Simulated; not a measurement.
TlIO₃: geometry relaxation (part 1 of 2)

The run: geometry relaxation of TlIO₃ (R3m, 5 atoms in the cell). Method and program: DFT PBE + D3(BJ), scalar-relativistic, plane waves, PAW, no spin polarisation.

The structure derives from a Materials Project entry. It belongs to a series of runs on one base structure; here: volume 20.123 Å³/atom. Figures and captions count atoms from 1; the log counts them from 0 in places.

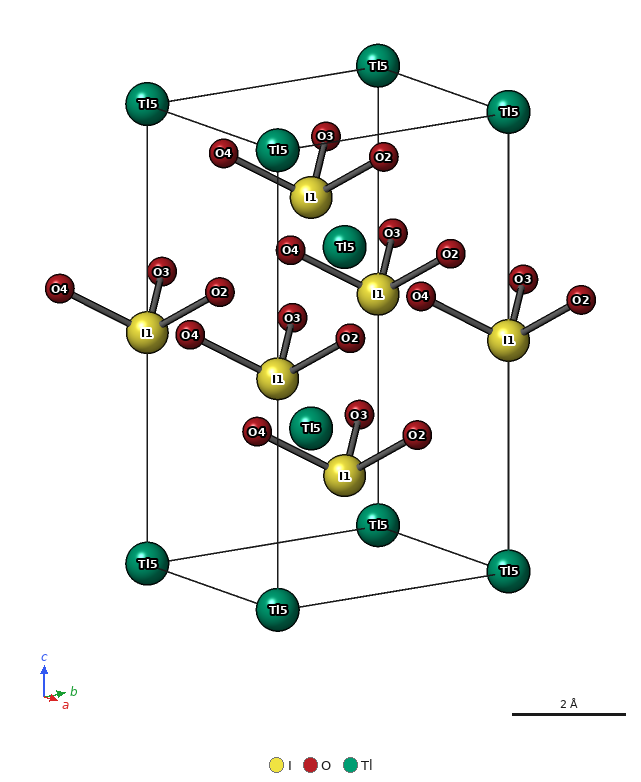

*The starting structure (ball-and-stick view of the cell 3 times as large as that of the calculation, set on its symmetry axes, seen slightly off an axis; atoms are numbered from 1 in the order of the input). An atom can appear more than once, as a periodic image.*

### The input
```yaml
crystal:
  lattice:
    - [3.2513741088, 1.8771817169, 2.747525972]
    - [-3.2513741088, 1.8771817169, 2.747525972]
    - [0.0, -3.7543634339, 2.7475259719]
  atoms:
    - { symbol: I, position: [0.5047474673, 0.5047474673, 0.5047474673] }
    - { symbol: O, position: [0.9057321651, 0.4625818473, 0.4625818473] }
    - { symbol: O, position: [0.4625818473, 0.9057321651, 0.4625818473] }
    - { symbol: O, position: [0.4625818473, 0.4625818473, 0.9057321651] }
    - { symbol: Tl, position: [0.0020566828, 0.0020566828, 0.0020566828] }
basis:
  ecutwfc: 420
  ecutrho_ratio: 4
kpoints:
  mp_grid: { grid: [6, 6, 6] }
hamiltonian:
  xc: pbe
  dispersion: d3bj
scf:
  occupations: { method: gaussian, width: 0.05 }
output:
  forces: true
  stress: true
  eigenvalues: true
relax:
  f_tol: 0.04
  max_steps: 40
  cell: { stress_tol: 0.4, fix: [volume] }
```

Run on 4 threads of Arm Neoverse V1, 24 GiB of memory available, shared host.

Launched with:
```bash
dft run input.yaml --threads 4 --pin off --max-ram 8192MiB --backend cpu --events-out ev --progress --plain --runs-dir out
```

### The program's output
```
Engine: dft, aarch64-unknown-linux-gnu
Pseudopotentials: kind: paw
Pseudopotential: I, paw, valence charge 17, recommended cutoff 420 eV (normal), I.paw
Pseudopotential: O, paw, valence charge 6, recommended cutoff 420 eV (normal), O.paw
Pseudopotential: Tl, paw, valence charge 13, recommended cutoff 420 eV (normal), Tl.paw
Functional definition: PBE
  parameter kappa = 0.804
  parameter beta = 0.06672455060314922
  exchange = pbe_x(kappa = kappa, mu = beta*pi^2/3)
  correlation = pbe_c(beta = beta)
Crystal: 5 atoms, lattice volume = 100.616 Å³
Basis set: ecut = 420 eV, 1983 PW (Γ), exchange–correlation on 64×64×64 points (8 copies of the dense FFT grid, shifted against one another)
Bands: 29, of which v1, the nominal top of the filled ones, is band 24 counted from 1 (23 counted from 0)
Symmetry: 6 space group operations
Space group: R3m (ITA 160), of the structure as read, at distance tolerance 4.7e-5 Å
k-points: 32 of 216 (time reversal used)
Non-local potential: I, projectors of the file, l = 0: 2, l = 1: 2, l = 2: 2, l = 3: 2
Non-local potential: O, projectors of the file, l = 0: 2, l = 1: 2, l = 2: 1
Non-local potential: Tl, projectors of the file, l = 0: 2, l = 1: 2, l = 2: 2, l = 3: 1
PAW form: soft (Blöchl's): semilocal exchange-correlation on the pseudo side does not see the compensation charge
PAW one-centre angular grid: I, 590 points (default); XC on 64 Gauss nodes
PAW one-centre angular grid: O, 110 points (default); XC on 64 Gauss nodes
PAW one-centre angular grid: Tl, 590 points (default); XC on 64 Gauss nodes
Initial density: superposition of atomic densities (neutral atoms: chi_scale 0, normalization atom), corrected by the library's trained network
Initial wavefunctions: pseudopotential atomic-orbital guess
Functional: x = pbe(κ = 0.804, μ = 0.2195149727645171), c = pbe(β = 0.06672455060314922)
SCF iter   1: F=—  HF=-20655.550815 eV  |F-HF|=—  |Δ(HF+E_count)|=         —  Δρ=3.41e-3  dr2=1.39e-2  ethr=1.77e-3  ⟨swp⟩=7.6  Hψ=4808  notcnv=0
preconditioner: auto → Resta (q_TF=auto, 2.412 Å⁻¹)  ε∞=4.6  [insulator: Δε(μ)=2.643 eV  Ē_g=11.948 eV  σ=0.050 eV  W_gap=1.00  n_scr=26 (ndim 8)  ℏωp=22.8 eV  f_vac=0.053  D(μ)=0.00/eV (n_scr^D=0)  ε∞_Penn≈4.6]
SCF iter   2: F=—  HF=-20655.549625 eV  |F-HF|=—  |Δ(HF+E_count)|=   1.19e-3  Δρ=1.50e-3  dr2=2.04e-3  ethr=2.91e-5  ⟨swp⟩=2.0  Hψ=2025  notcnv=0  defer=24
SCF iter   3: F=—  HF=-20655.549788 eV  |F-HF|=—  |Δ(HF+E_count)|=   1.63e-4  Δρ=6.81e-4  dr2=5.53e-4  ethr=4.24e-6  ⟨swp⟩=2.8  Hψ=1684  notcnv=0  defer=24
SCF iter   4: F=—  HF=-20655.549882 eV  |F-HF|=—  |Δ(HF+E_count)|=   9.45e-5  Δρ=2.21e-4  dr2=4.70e-5  ethr=1.15e-6  ⟨swp⟩=2.0  Hψ=1372  notcnv=0  defer=24
SCF iter   5: F=—  HF=-20655.549829 eV  |F-HF|=—  |Δ(HF+E_count)|=   5.32e-5  Δρ=6.30e-5  dr2=5.29e-6  ethr=9.80e-8  ⟨swp⟩=2.8  Hψ=1615  notcnv=0  defer=24
SCF iter   6: F=—  HF=-20655.549831 eV  |F-HF|=—  |Δ(HF+E_count)|=   1.60e-6  Δρ=2.16e-5  dr2=4.46e-7  ethr=1.10e-8  ⟨swp⟩=2.2  Hψ=1359  notcnv=0  defer=25
SCF iter   7: F=-20655.549831 eV  HF=-20655.549831 eV  |F-HF|=2.07e-8  |Δ(HF+E_count)|=   4.16e-7  Δρ=4.66e-6  dr2=2.63e-8  ethr=2.08e-10  ⟨swp⟩=10.1  Hψ=4174  notcnv=0
WARN: dispersion: an atom stands within reach of a switch of its C6 between two reference coordination numbers of its element: through that C6 alone, e_disp changes by 0.025 eV or more while the distances to its neighbours run over a stretch of 0.05 Å that contains this geometry (sites counted from 0 in the run's list of atoms or, in a supercell that it derives, in that cell's: here a list of 5) — site 4 (Tl): coordination number 1.390 (about 1.17 to 1.61 with every neighbour 0.05 Å farther or nearer), switch near 1.428 between the references 0.927 (weight 0.58) and 1.930 (weight 0.42), e_disp changing by some 0.07 eV. This is how the published method behaves, and the energy and the forces stay consistent. Where you compare this geometry's total energy with another's, compare their components.e_disp too, and, where the geometries are yours to choose, keep both on one side of the switch, which a site's coordination number tells: a relaxation that ends in reach of it can search the other side under relax.adjacent_minimum: search, except where no move that the cell, the constraints and the symmetry allow carries the atom there
SCF 1 converged in 7 iterations: F = -20655.549831 eV  dr2 = 2.63e-8
  greatest PAW one-centre occupation: 0.999 electrons in one spin orbital (limit 2), on the I atom at site 0 (counted from 0), in its partial waves of l = 2
relax step   1: F+E_penalty+E_count = -20655.54983120 eV  Δ(F+E_penalty+E_count) = +0.000e0 eV  max|allowed force component| = 1.403e0 eV/Å  Δτ_max = 0.0000 Å  P = -1.819 GPa  Ω = 100.616 Å³  fix = [volume]  reactions: volume -1.819 GPa  (7 SCF iters, dr2 threshold 1.00e-7 eV, accepted)
Basis set: ecut = 420 eV, 1959 PW (Γ), exchange–correlation on 64×64×64 points (8 copies of the dense FFT grid, shifted against one another)
Initial density: handed on by an earlier stage of this run
Initial wavefunctions: those handed on with the density
iter 1 solved again at ethr=5.02e-5 eV; its pass at ethr=3.10e-3 eV (dr2=2.41e-2 eV) is discarded
SCF iter   1: F=—  HF=-20655.609900 eV  |F-HF|=—  |Δ(HF+E_count)|=         —  Δρ=6.21e-3  dr2=2.40e-2  ethr=5.02e-5  ⟨swp⟩=1.6  Hψ=5003  notcnv=0
preconditioner: auto → Resta (q_TF=auto, 2.412 Å⁻¹)  ε∞=4.5  [insulator: Δε(μ)=2.957 eV  Ē_g=12.126 eV  σ=0.050 eV  W_gap=1.00  n_scr=26 (ndim 8)  ℏωp=22.8 eV  f_vac=0.054  D(μ)=0.00/eV (n_scr^D=0)  ε∞_Penn≈4.5]
SCF iter   2: F=—  HF=-20655.604327 eV  |F-HF|=—  |Δ(HF+E_count)|=   5.57e-3  Δρ=2.45e-3  dr2=4.01e-3  ethr=5.01e-5  ⟨swp⟩=3.2  Hψ=1568  notcnv=0
SCF iter   3: F=—  HF=-20655.603646 eV  |F-HF|=—  |Δ(HF+E_count)|=   6.81e-4  Δρ=1.13e-3  dr2=9.03e-4  ethr=8.35e-6  ⟨swp⟩=2.5  Hψ=1477  notcnv=0
SCF iter   4: F=—  HF=-20655.603458 eV  |F-HF|=—  |Δ(HF+E_count)|=   1.88e-4  Δρ=2.34e-4  dr2=8.86e-5  ethr=1.88e-6  ⟨swp⟩=2.2  Hψ=1368  notcnv=0
SCF iter   5: F=—  HF=-20655.603381 eV  |F-HF|=—  |Δ(HF+E_count)|=   7.70e-5  Δρ=6.34e-5  dr2=5.38e-6  ethr=1.85e-7  ⟨swp⟩=2.0  Hψ=1474  notcnv=0
SCF iter   6: F=-20655.603383 eV  HF=-20655.603383 eV  |F-HF|=8.59e-8  |Δ(HF+E_count)|=   1.42e-6  Δρ=1.49e-5  dr2=2.59e-7  ethr=1.04e-9  ⟨swp⟩=6.4  Hψ=5056  notcnv=0
WARN: dispersion: an atom stands within reach of a switch of its C6 between two reference coordination numbers of its element: through that C6 alone, e_disp changes by 0.025 eV or more while the distances to its neighbours run over a stretch of 0.05 Å that contains this geometry (sites counted from 0 in the run's list of atoms or, in a supercell that it derives, in that cell's: here a list of 5) — site 4 (Tl): coordination number 1.367 (about 1.15 to 1.59 with every neighbour 0.05 Å farther or nearer), switch near 1.428 between the references 0.927 (weight 0.62) and 1.930 (weight 0.38), e_disp changing by some 0.07 eV. This is how the published method behaves, and the energy and the forces stay consistent. Where you compare this geometry's total energy with another's, compare their components.e_disp too, and, where the geometries are yours to choose, keep both on one side of the switch, which a site's coordination number tells: a relaxation that ends in reach of it can search the other side under relax.adjacent_minimum: search, except where no move that the cell, the constraints and the symmetry allow carries the atom there
SCF 2 converged in 6 iterations: F = -20655.603383 eV  dr2 = 2.59e-7
relax step   2: F+E_penalty+E_count = -20655.60338272 eV  Δ(F+E_penalty+E_count) = -5.355e-2 eV  max|allowed force component| = 2.610e-1 eV/Å  Δτ_max = 0.0386 Å  P = +0.134 GPa  Ω = 100.616 Å³  energy of the carried Pulay correction = +7.737e-17 eV  fix = [volume]  reactions: volume +0.134 GPa  (6 SCF iters, dr2 threshold 5.00e-7 eV, accepted)
iter 1 solved again at ethr=5.42e-5 eV; its pass at ethr=3.10e-3 eV (dr2=2.60e-2 eV) is discarded
SCF iter   1: F=—  HF=-20655.612691 eV  |F-HF|=—  |Δ(HF+E_count)|=         —  Δρ=6.86e-3  dr2=2.79e-2  ethr=5.42e-5  ⟨swp⟩=2.0  Hψ=5043  notcnv=0
preconditioner: auto → Resta (q_TF=auto, 2.412 Å⁻¹)  ε∞=4.5  [insulator: Δε(μ)=3.084 eV  Ē_g=12.203 eV  σ=0.050 eV  W_gap=1.00  n_scr=26 (ndim 8)  ℏωp=22.8 eV  f_vac=0.055  D(μ)=0.00/eV (n_scr^D=0)  ε∞_Penn≈4.5]
SCF iter   2: F=—  HF=-20655.606497 eV  |F-HF|=—  |Δ(HF+E_count)|=   6.19e-3  Δρ=3.06e-3  dr2=4.13e-3  ethr=5.42e-5  ⟨swp⟩=2.3  Hψ=1553  notcnv=0
SCF iter   3: F=—  HF=-20655.605957 eV  |F-HF|=—  |Δ(HF+E_count)|=   5.40e-4  Δρ=1.27e-3  dr2=7.13e-4  ethr=8.60e-6  ⟨swp⟩=2.2  Hψ=1421  notcnv=0
SCF iter   4: F=—  HF=-20655.605900 eV  |F-HF|=—  |Δ(HF+E_count)|=   5.75e-5  Δρ=3.03e-4  dr2=5.90e-5  ethr=1.48e-6  ⟨swp⟩=2.0  Hψ=1508  notcnv=0
SCF iter   5: F=—  HF=-20655.605852 eV  |F-HF|=—  |Δ(HF+E_count)|=   4.76e-5  Δρ=5.38e-5  dr2=2.53e-6  ethr=1.23e-7  ⟨swp⟩=2.2  Hψ=1470  notcnv=0
SCF iter   6: F=-20655.605854 eV  HF=-20655.605854 eV  |F-HF|=8.71e-8  |Δ(HF+E_count)|=   2.08e-6  Δρ=1.32e-5  dr2=1.49e-7  ethr=1.04e-9  ⟨swp⟩=7.9  Hψ=4532  notcnv=0
WARN: dispersion: an atom stands within reach of a switch of its C6 between two reference coordination numbers of its element: through that C6 alone, e_disp changes by 0.025 eV or more while the distances to its neighbours run over a stretch of 0.05 Å that contains this geometry (sites counted from 0 in the run's list of atoms or, in a supercell that it derives, in that cell's: here a list of 5) — site 4 (Tl): coordination number 1.361 (about 1.14 to 1.58 with every neighbour 0.05 Å farther or nearer), switch near 1.428 between the references 0.927 (weight 0.63) and 1.930 (weight 0.37), e_disp changing by some 0.07 eV. This is how the published method behaves, and the energy and the forces stay consistent. Where you compare this geometry's total energy with another's, compare their components.e_disp too, and, where the geometries are yours to choose, keep both on one side of the switch, which a site's coordination number tells: a relaxation that ends in reach of it can search the other side under relax.adjacent_minimum: search, except where no move that the cell, the constraints and the symmetry allow carries the atom there
SCF 3 converged in 6 iterations: F = -20655.605854 eV  dr2 = 1.49e-7
relax step   3: F+E_penalty+E_count = -20655.60585421 eV  Δ(F+E_penalty+E_count) = -2.471e-3 eV  max|allowed force component| = 1.453e-1 eV/Å  Δτ_max = 0.0440 Å  P = +1.184 GPa  Ω = 100.616 Å³  fix = [volume]  reactions: volume +1.184 GPa  (6 SCF iters, dr2 threshold 5.00e-7 eV, accepted)
iter 1 solved again at ethr=1.14e-5 eV; its pass at ethr=3.10e-3 eV (dr2=5.49e-3 eV) is discarded
SCF iter   1: F=—  HF=-20655.610719 eV  |F-HF|=—  |Δ(HF+E_count)|=         —  Δρ=3.09e-3  dr2=5.56e-3  ethr=1.14e-5  ⟨swp⟩=2.3  Hψ=4861  notcnv=0
preconditioner: auto → Resta (q_TF=auto, 2.412 Å⁻¹)  ε∞=4.5  [insulator: Δε(μ)=3.031 eV  Ē_g=12.167 eV  σ=0.050 eV  W_gap=1.00  n_scr=26 (ndim 8)  ℏωp=22.8 eV  f_vac=0.056  D(μ)=0.00/eV (n_scr^D=0)  ε∞_Penn≈4.5]
SCF iter   2: F=—  HF=-20655.609484 eV  |F-HF|=—  |Δ(HF+E_count)|=   1.23e-3  Δρ=1.47e-3  dr2=1.01e-3  ethr=1.14e-5  ⟨swp⟩=2.6  Hψ=1415  notcnv=0
SCF iter   3: F=—  HF=-20655.609333 eV  |F-HF|=—  |Δ(HF+E_count)|=   1.51e-4  Δρ=5.58e-4  dr2=1.92e-4  ethr=2.11e-6  ⟨swp⟩=2.1  Hψ=1446  notcnv=0
SCF iter   4: F=—  HF=-20655.609260 eV  |F-HF|=—  |Δ(HF+E_count)|=   7.27e-5  Δρ=1.42e-4  dr2=1.76e-5  ethr=4.00e-7  ⟨swp⟩=2.0  Hψ=1309  notcnv=0
SCF iter   5: F=—  HF=-20655.609261 eV  |F-HF|=—  |Δ(HF+E_count)|=   7.77e-7  Δρ=2.91e-5  dr2=8.39e-7  ethr=3.67e-8  ⟨swp⟩=2.0  Hψ=1432  notcnv=0
SCF iter   6: F=-20655.609261 eV  HF=-20655.609261 eV  |F-HF|=5.26e-9  |Δ(HF+E_count)|=   5.35e-7  Δρ=8.13e-6  dr2=6.02e-8  ethr=1.04e-9  ⟨swp⟩=6.6  Hψ=4087  notcnv=0
WARN: dispersion: an atom stands within reach of a switch of its C6 between two reference coordination numbers of its element: through that C6 alone, e_disp changes by 0.025 eV or more while the distances to its neighbours run over a stretch of 0.05 Å that contains this geometry (sites counted from 0 in the run's list of atoms or, in a supercell that it derives, in that cell's: here a list of 5) — site 4 (Tl): coordination number 1.363 (about 1.15 to 1.58 with every neighbour 0.05 Å farther or nearer), switch near 1.428 between the references 0.927 (weight 0.63) and 1.930 (weight 0.37), e_disp changing by some 0.07 eV. This is how the published method behaves, and the energy and the forces stay consistent. Where you compare this geometry's total energy with another's, compare their components.e_disp too, and, where the geometries are yours to choose, keep both on one side of the switch, which a site's coordination number tells: a relaxation that ends in reach of it can search the other side under relax.adjacent_minimum: search, except where no move that the cell, the constraints and the symmetry allow carries the atom there
SCF 4 converged in 6 iterations: F = -20655.609261 eV  dr2 = 6.02e-8
```

Time and hardware: the run behind this (5 atoms in its input) needed 14 s of wall time on 4 threads of Arm Neoverse V1. The machine was shared, so the time is rough. The program was a development build.
